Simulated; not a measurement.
**One crystal, many levels of theory: GaS (layers cut from the bulk crystal)**

Aim: the gap of GaS (layers cut from the bulk crystal) at several levels of theory on one structure, with the time that each takes.

Main program and level: unnamed code; density functionals, hybrids and G0W0, plane waves, PAW.

## (1) The structure

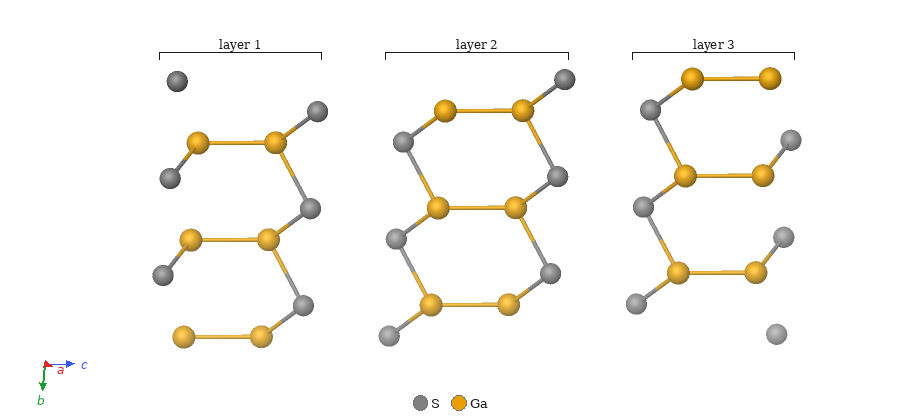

Start, viewed from the side, with the c axis across the page; sulfur grey, gallium orange. 1×3×1 cells are drawn. Bonds to atoms that aren't drawn are left out.

The cell holds 12 atoms: 6 S and 6 Ga. Cell: a = 3.547 Å, b = 3.547 Å, c = 62.400 Å, α = 90.0°, β = 90.0°, γ = 120.0°. It derives from GaS. Regions: layer 1, 4 atoms (2 S and 2 Ga); layer 2, 4 atoms (2 S and 2 Ga); layer 3, 4 atoms (2 S and 2 Ga). Vacuum lies along c.

The structure was relaxed with PBEsol-D3(BJ). At the settings of the band run the largest force is still 0.06 eV/Å. The runs that relaxed it are not among those shown. The Coulomb interaction is cut off across the vacuum.

The logs state that the PAW files were generated under PBE.

## (2) PBEsol on the 6×6×1 mesh

Levels along a band path and on the mesh show where this functional puts the band edges.

This step: DFT, PBEsol, plane waves, PAW; PAW set soft_1.

input.yaml

```yaml
crystal:
  lattice:
    - [3.546682713, 0.0, 0.0]
    - [-1.7733413565, 3.0715173286, 0.0]
    - [0.0, 0.0, 62.4]
  atoms:
    - { symbol: S, position: [0.7619484633, 0.2380515367, 0.3430951414] }
    - { symbol: Ga, position: [0.0952817967, 0.9047182033, 0.3605899108] }
    - { symbol: Ga, position: [0.0952817967, 0.9047182033, 0.3993450493] }
    - { symbol: S, position: [0.42861513, 0.57138487, 0.4167688374] }
    - { symbol: S, position: [0.0952817967, 0.9047182033, 0.4632250807] }
    - { symbol: Ga, position: [0.42861513, 0.57138487, 0.4806389071] }
    - { symbol: Ga, position: [0.42861513, 0.57138487, 0.5193610929] }
    - { symbol: S, position: [0.7619484633, 0.2380515367, 0.5367749193] }
    - { symbol: S, position: [0.42861513, 0.57138487, 0.5832311626] }
    - { symbol: Ga, position: [0.7619484633, 0.2380515367, 0.6006549507] }
    - { symbol: Ga, position: [0.7619484633, 0.2380515367, 0.6394100892] }
    - { symbol: S, position: [0.0952817967, 0.9047182033, 0.6569048586] }
  periodic: [true, true, false]
kpoints:
  mp_grid: { grid: [6, 6, 1] }
  band_path:
    path:
      - [0, 0, 0]
      - [0.5, 0, 0]
      - [0.3333333333333, 0.3333333333333, 0]
      - [0, 0, 0]
    npoints: 10
hamiltonian:
  xc: pbesol
  pseudopotentials: { kind: paw, paw: { folder: soft_1 }, xc_functional: pbe }
scf:
  occupations: { method: fermi_dirac, width: 0.02 }
  n_extra_bands: 8
output:
  eigenvalues: true
  forces: true
  stress: true
  write_density: true
  write_potential: true
  elf: true
  volumetric_format: npy
```

Command:

```
> dft run input.yaml --threads 4 --pin off --max-ram 17510MiB --backend cpu --events-out ev --progress --plain --runs-dir out
```

Numbers of over 12 decimals in the logs are rounded to 6 here.

Log:

```text
scf.n_extra_bands = 8 over 57 filled bands (N_el = 114.0): the run solves 65 bands
Engine: dft, aarch64-unknown-linux-gnu
Pseudopotentials: kind: paw
Pseudopotential: S, paw, valence charge 6, recommended cutoff 420 eV (normal), soft_1/S.paw
Pseudopotential: Ga, paw, valence charge 13, recommended cutoff 420 eV (normal), soft_1/Ga.paw
Functional definition: PBEsol
  exchange = pbesol_x
  correlation = pbesol_c
Crystal: 12 atoms, lattice volume = 679.767 Å³
Basis set: ecut = 420 eV, 13163 PW (Γ), exchange–correlation on 48×48×864 points (8 copies of the dense FFT grid, shifted against one another)
Bands: 65, of which v1, the nominal top of the filled ones, is band 57 counted from 1 (56 counted from 0)
Symmetry: 12 space group operations
Space group: P-3m1 (ITA 164), of the structure as read, at distance tolerance 8.8e-5 Å
k-points: 7 of 36
Non-local potential: S, projectors of the file, l = 0: 2, l = 1: 2, l = 2: 1
Non-local potential: Ga, projectors of the file, l = 0: 2, l = 1: 2, l = 2: 3, l = 3: 1
PAW form: soft (Blöchl's): semilocal exchange-correlation on the pseudo side does not see the compensation charge
PAW frozen core: S, regenerated for the run's functional, and the local potential with it (the file was generated under x = pbe(κ = 0.804, μ = 0.219515), c = pbe(β = 0.066725))
PAW frozen core: Ga, regenerated for the run's functional, and the local potential with it (the file was generated under x = pbe(κ = 0.804, μ = 0.219515), c = pbe(β = 0.066725))
PAW one-centre angular grid: S, 110 points (default); XC on 64 Gauss nodes
PAW one-centre angular grid: Ga, 590 points (default); XC on 64 Gauss nodes
Initial density: superposition of atomic densities (neutral atoms: chi_scale 0, normalization atom)
Initial wavefunctions: pseudopotential atomic-orbital guess
Functional: x = pbesol(κ = 0.804, μ = 0.123457), c = pbesol(β = 0.046)
SCF iter   1: F=—  HF=-27777.508658 eV  |F-HF|=—  |Δ(HF+E_count)|=         —  Δρ=2.59e-2  dr2=4.72e0  ethr=3.10e-3  ⟨swp⟩=12.6  Hψ=2702  notcnv=0
preconditioner: auto → Resta (q_TF=auto, 2.026 Å⁻¹)  ε∞=2.3  [insulator: Δε(μ)=2.061 eV  Ē_g=13.144 eV  σ=0.020 eV  W_gap=1.00  n_scr=40 (ndim 8)  ℏωp=15.2 eV  f_vac=0.629  D(μ)=0.00/eV (n_scr^D=0)  ε∞_Penn≈2.3  vacuum switching on, ρ_ref=1.3e-2 e/Å³]
SCF iter   2: F=—  HF=-27776.423061 eV  |F-HF|=—  |Δ(HF+E_count)|=    1.09e0  Δρ=1.39e-2  dr2=9.11e-1  ethr=3.10e-3  ⟨swp⟩=4.3  Hψ=1165  notcnv=0  defer=14
SCF iter   3: F=—  HF=-27776.341213 eV  |F-HF|=—  |Δ(HF+E_count)|=   8.18e-2  Δρ=5.51e-3  dr2=1.87e-1  ethr=7.99e-4  ⟨swp⟩=4.0  Hψ=989  notcnv=0  defer=14
SCF iter   4: F=—  HF=-27776.318847 eV  |F-HF|=—  |Δ(HF+E_count)|=   2.24e-2  Δρ=1.49e-3  dr2=1.14e-2  ethr=1.64e-4  ⟨swp⟩=3.9  Hψ=1154  notcnv=0  defer=14
SCF iter   5: F=—  HF=-27776.318409 eV  |F-HF|=—  |Δ(HF+E_count)|=   4.38e-4  Δρ=3.45e-4  dr2=2.17e-3  ethr=1.00e-5  ⟨swp⟩=2.6  Hψ=1099  notcnv=0  defer=14
SCF iter   6: F=—  HF=-27776.318131 eV  |F-HF|=—  |Δ(HF+E_count)|=   2.78e-4  Δρ=1.79e-4  dr2=6.92e-4  ethr=1.90e-6  ⟨swp⟩=2.7  Hψ=979  notcnv=0  defer=14
SCF iter   7: F=—  HF=-27776.318188 eV  |F-HF|=—  |Δ(HF+E_count)|=   5.70e-5  Δρ=8.52e-5  dr2=9.83e-5  ethr=6.07e-7  ⟨swp⟩=3.3  Hψ=960  notcnv=0  defer=14
SCF iter   8: F=—  HF=-27776.318408 eV  |F-HF|=—  |Δ(HF+E_count)|=   2.20e-4  Δρ=2.77e-5  dr2=7.58e-6  ethr=8.62e-8  ⟨swp⟩=2.7  Hψ=941  notcnv=0  defer=14
SCF iter   9: F=—  HF=-27776.318414 eV  |F-HF|=—  |Δ(HF+E_count)|=   6.37e-6  Δρ=9.85e-6  dr2=2.27e-6  ethr=6.65e-9  ⟨swp⟩=2.7  Hψ=1044  notcnv=0  defer=14
SCF iter  10: F=—  HF=-27776.318414 eV  |F-HF|=—  |Δ(HF+E_count)|=   1.91e-7  Δρ=3.02e-6  dr2=1.42e-7  ethr=1.99e-9  ⟨swp⟩=2.9  Hψ=885  notcnv=0  defer=14
SCF iter  11: F=-27776.318414 eV  HF=-27776.318414 eV  |F-HF|=8.16e-9  |Δ(HF+E_count)|=   1.82e-8  Δρ=8.86e-7  dr2=5.00e-9  ethr=8.77e-11  ⟨swp⟩=26.7  Hψ=5333  notcnv=0
SCF 1 converged in 11 iterations: F = -27776.318414 eV  dr2 = 5.00e-9
[...]
NSCF: frozen V_eff on 31 k-points
SCF converged after 11 iterations
Free energy (F): -27776.318414 eV
Harris-Foulkes:  -27776.318414 eV  (|F-HF|=8.16e-9)
Internal energy: -27776.318414 eV  (E = F + TS)
E sigma→0 (E₀):  -27776.318414 eV
Fermi energy:    -4.808100 eV
--- Per-component energies (eV) ---
  E_band       = -1834.100741
  E_kinetic    = 1306.606920
  E_local      = -904575.362739  (includes V_loc(G=0)·N_el)
  E_nonlocal   = -343.557844
  E_hartree    = 452555.361117
  E_xc         = -905.578702
  E_vxc        = -832.375962  (∫ρ·V_xc dr)
  E_paw        = -15265.929538  (= ΣΔE_a)
  E_vpaw       = -2500.128991  (= ΣTr[D̂ρ^β])
  E_aug_tail   = -0.001258  (compensation charges beyond the density's cutoff)
  E_ewald      = 439446.594059
  E_core_change = 5.549571  (= ΣΔE_core)
  E_smearing   = -0.000000  (= −TS)
  E_closure    = -0.000000  (closes the sum)
  Σ components = -27776.318414   (vs F -27776.318414, Δ=0.00e0)
--- Forces (eV/Å), atoms counted from 1 ---
  atom   1  S     -0.00000000    -0.00000000    -0.06110116
  atom   2  Ga     0.00000000    -0.00000000    -0.04433283
  atom   3  Ga     0.00000000     0.00000000    -0.02944307
  atom   4  S      0.00000000     0.00000000    -0.00623008
  atom   5  S      0.00000000    -0.00000000    -0.00015321
  atom   6  Ga     0.00000000    -0.00000000     0.01286617
  atom   7  Ga     0.00000000     0.00000000    -0.01286617
  atom   8  S      0.00000000     0.00000000     0.00015321
  atom   9  S      0.00000000    -0.00000000     0.00623008
  atom  10  Ga    -0.00000000    -0.00000000     0.02944307
  atom  11  Ga     0.00000000     0.00000000     0.04433283
  atom  12  S      0.00000000     0.00000000     0.06110116
  max |Σ_I F_I| component: 1.39e-17 eV/Å
--- 2D stress c σ (N/m, compression-positive) ---
        4.100907      -0.000000       0.000000
       -0.000000       4.100907       0.000000
        0.000000       0.000000       0.000000
  P = ½ c Tr σ = 4.1009 N/m
--- Band table (eV; the first three rows and the last of 7) ---
  k-point 0: bands = [... 53 lower, -6.9234, -6.8966, -6.3011, -5.6675, -3.7142, -3.4294, -3.1822, -2.6049, ... 4 higher]
  k-point 1: bands = [... 53 lower, -7.2704, -6.5575, -6.1682, -5.7877, -2.7857, -2.7008, -2.5967, -2.0249, ... 4 higher]
  k-point 2: bands = [... 53 lower, -7.8659, -6.7519, -6.6616, -6.5955, -3.7154, -3.4715, -3.2481, -2.9367, ... 4 higher]
  k-point 6: bands = [... 53 lower, -8.1952, -7.5739, -7.5739, -7.4937, -3.2447, -3.2447, -2.9515, -2.8665, ... 4 higher]
```

The job ended after 19 s (4 threads of Arm Neoverse V2, shared host; peak memory 1.6 GiB).

The column dr2 measures how far the density is from self-consistency, as an energy; F and HF (Harris–Foulkes) agree once it is small.

Numbers from this step:

```
filled bands                    : 57
gap                             : 1.733 eV
valence top at                  : k = (0.033, 0.033, 0.000)
conduction bottom at            : M
least direct gap                : 1.953 eV
cell height                     : 62.40 Å
thickness between outer atoms   : 19.58 Å
ionisation potential (top face) : 5.660 eV
electron affinity (top face)    : 3.927 eV
```

Over mesh and path the gap is 1.733 eV, from k = (0.033, 0.033, 0.000) to k = (0.500, 0.000, 0.000). The least direct gap found is 1.953 eV, at k = Γ. On the 6×6×1 mesh alone the same run gives 1.740 eV, so that mesh misses an edge of PBEsol: 1.740 − 1.733 = +0.007 eV.

## (3) PBEsol+SOC on the 6×6×1 mesh

This run has two-component orbitals with spin-orbit coupling.

This step: DFT, PBEsol with spin-orbit coupling, plane waves, PAW; PAW set soft_1.

Edit input.yaml of step 2 so:

```diff
@@ -23,13 +23,16 @@
     path:
-      - [0, 0, 0]
-      - [0.5, 0, 0]
-      - [0.3333333333333, 0.3333333333333, 0]
-      - [0, 0, 0]
-    npoints: 10
+      - [0.0, 0.0, 0.0]
+      - [0.5, 0.0, 0.0]
+      - [0.3333333333, 0.3333333333, 0.0]
+      - [0.0333333333, 0.0333333333, 0.0]
+    npoints: 1
 hamiltonian:
   xc: pbesol
-  pseudopotentials: { kind: paw, paw: { folder: soft_1 }, xc_functional: pbe }
+  pseudopotentials: { kind: paw_fr, paw: { folder: soft_1 }, xc_functional: pbe }
 scf:
-  occupations: { method: fermi_dirac, width: 0.02 }
-  n_extra_bands: 8
+  occupations: { method: fixed }
+  n_extra_bands: 16
+magnetization:
+  noncollinear: true
+  spin_orbit: true
 output:
@@ -38,5 +41 @@
   stress: true
-  write_density: true
-  write_potential: true
-  elf: true
-  volumetric_format: npy
```

Log:

```text
[...]
non-collinear run that drives no moment, with spin-orbit: no starting moment large enough to seed its density (crystal.atoms[].spin), no starting occupations that ask for one, no magnetisation constraint and no magnetic field, so the semilocal B_xc is pinned to zero
Crystal: 12 atoms, lattice volume = 679.767 Å³
Basis set: ecut = 420 eV, 13163 PW (Γ), exchange–correlation on 48×48×864 points (8 copies of the dense FFT grid, shifted against one another)
Bands: 130, of which v1, the nominal top of the filled ones, is band 114 counted from 1 (113 counted from 0)
Symmetry: 12 space group operations + 12 with time reversal
[...]
k-points: 7 of 36
Projection manifold: j_resolved (fully-relativistic pseudo-atomic orbitals)
[...]
atom   8  S     -0.00000000     0.00000000    -0.00123315
  atom   9  S     -0.00000000    -0.00000000     0.00756260
  atom  10  Ga     0.00000000    -0.00000000     0.03013973
  atom  11  Ga     0.00000000     0.00000000     0.04366571
  atom  12  S      0.00000000     0.00000000     0.05971762
  max |Σ_I F_I| component: 3.82e-17 eV/Å
--- 2D stress c σ (N/m, compression-positive) ---
        4.073055      -0.000000       0.000000
       -0.000000       4.073055       0.000000
        0.000000       0.000000       0.000000
  P = ½ c Tr σ = 4.0731 N/m
--- Band table (eV; the first three rows and the last of 7) ---
  k-point 0: bands = [... 110 lower, -6.2978, -6.2978, -5.6655, -5.6655, -3.7135, -3.7135, -3.4289, -3.4289, ... 12 higher]
  k-point 1: bands = [... 110 lower, -6.1671, -6.1671, -5.7869, -5.7869, -2.7859, -2.7859, -2.7009, -2.7009, ... 12 higher]
  k-point 2: bands = [... 110 lower, -6.6608, -6.6608, -6.5947, -6.5947, -3.7153, -3.7153, -3.4715, -3.4715, ... 12 higher]
  k-point 6: bands = [... 110 lower, -7.5723, -7.5723, -7.4939, -7.4939, -3.2456, -3.2456, -3.2438, -3.2438, ... 12 higher]
[key lines of the parts left out:]
SCF converged after 11 iterations
Magnetization: |M| = 0.0000 μB,  M = (+0.0000, +0.0000, +0.0000) μB
Free energy (F): -27776.805541 eV
Fermi energy:    -5.665460 eV
```

It took 1.8 min on 4 threads; peak memory 4.8 GiB.

Numbers from this step:

- gap: 1.731 eV
- valence top at: k = (0.033, 0.033, 0.000)
- conduction bottom at: M
- least direct gap: 1.952 eV
- cell height: 62.40 Å
- thickness between outer atoms: 19.58 Å
- ionisation potential (top face): 5.658 eV
- electron affinity (top face): 3.927 eV

Over mesh and listed points the gap is 1.731 eV, from k = (0.033, 0.033, 0.000) to k = (0.500, 0.000, 0.000). The least direct gap found is 1.952 eV, at k = Γ. On the 6×6×1 mesh alone the same run gives 1.739 eV, so that mesh misses an edge of PBEsol+SOC: 1.739 − 1.731 = +0.008 eV. PBEsol+SOC against PBEsol: 1.731 − 1.733 = −0.002 eV, with the same mesh, set of files (read in its fully relativistic form for the spin-orbit run) and cutoff, and both edges at the same k points. The spin-orbit run sees mesh and listed points alone, so its gap is an upper bound: the coupling can move an edge off these points, and the change over the zone, its sign included where it is small, is not known.

## (4) HSE06 on the 6×6×1 mesh

HSE06 mixes in a quarter of exact exchange at short range.

This step: DFT, HSE06, plane waves, PAW; PAW set soft_1.

Edit input.yaml of step 3 so:

```diff
@@ -29,13 +29,8 @@
 hamiltonian:
-  xc: pbesol
-  pseudopotentials: { kind: paw_fr, paw: { folder: soft_1 }, xc_functional: pbe }
+  xc: hse06
+  pseudopotentials: { kind: paw, paw: { folder: soft_1 } }
 scf:
   occupations: { method: fixed }
-  n_extra_bands: 16
-magnetization:
-  noncollinear: true
-  spin_orbit: true
+  n_extra_bands: 8
 output:
   eigenvalues: true
-  forces: true
-  stress: true
```

Log:

```text
[...]
davidson cushion auto → on  (no smearing: the cushion is to keep the highest requested band from converging to the state above it; pin scf.eigensolver.cushion to override)
Crystal: 12 atoms, lattice volume = 679.767 Å³
Basis set: ecut = 420 eV, 13163 PW (Γ)
Bands: 65, of which v1, the nominal top of the filled ones, is band 57 counted from 1 (56 counted from 0)
Symmetry: 12 space group operations
[...]
k-points: 7 of 36
[...]
k-point 0: bands = [... 53 lower, -7.6093, -7.4920, -6.8652, -6.2137, -3.1672, -2.9111, -2.6543, -2.0360, ... 4 higher]
  k-point 1: bands = [... 53 lower, -7.9793, -7.1658, -6.7631, -6.3658, -2.2638, -2.1760, -2.0584, -1.4813, ... 4 higher]
  k-point 2: bands = [... 53 lower, -8.6223, -7.3571, -7.2773, -7.2171, -3.3801, -3.1241, -2.8437, -2.5006, ... 4 higher]
  k-point 6: bands = [... 53 lower, -9.0297, -8.2326, -8.2326, -8.1577, -2.9432, -2.9432, -2.6372, -2.5705, ... 4 higher]
  the weakly bound empty levels are not read free of the cell's end (exact_exchange)
[key lines of the parts left out:]
Free energy (F): -28124.586247 eV
Fermi energy:    -6.213669 eV
```

It took 7.6 min on 4 threads; peak memory 13 GiB.

This step gave:

| Item | Value |
| --- | --- |
| gap | 2.534 eV |
| valence top at | Γ |
| conduction bottom at | M |
| least direct gap | 3.046 eV |
| ionisation potential (top face) | 6.214 eV |
| electron affinity (top face) | 3.679 eV |
| exact-exchange fraction | 0.25 |

Over mesh and listed points the gap is 2.534 eV, from k = Γ to k = (0.500, 0.000, 0.000). The least direct gap found is 3.046 eV, at k = Γ. HSE06 against PBEsol: 2.534 − 1.733 = +0.801 eV. Mesh, set of files and cutoff are the same, but the valence top lies at another k point, so this need not be the shift of one pair of states.

[end of part 1 of 2]

[Paths, hosts, dates, memory and timing lines, banners, echoed tables and standing remarks are left out of the program output.]

[Logs are printed without paths, hosts, clocks, repeated set-up lines and the standing remarks that a program may print on its own settings, such as how far it seeks lower states.]

[Runs of the session that timed out or met a known fault of the program may be left out.]

[Cells called generated may have been cut or substituted from an entry of the Crystallography Open Database or the Materials Project.]

[Hosts, paths, dates, database ids (printed as entryN), source tags and the programs' standing remarks are cut or masked in the printed files.]
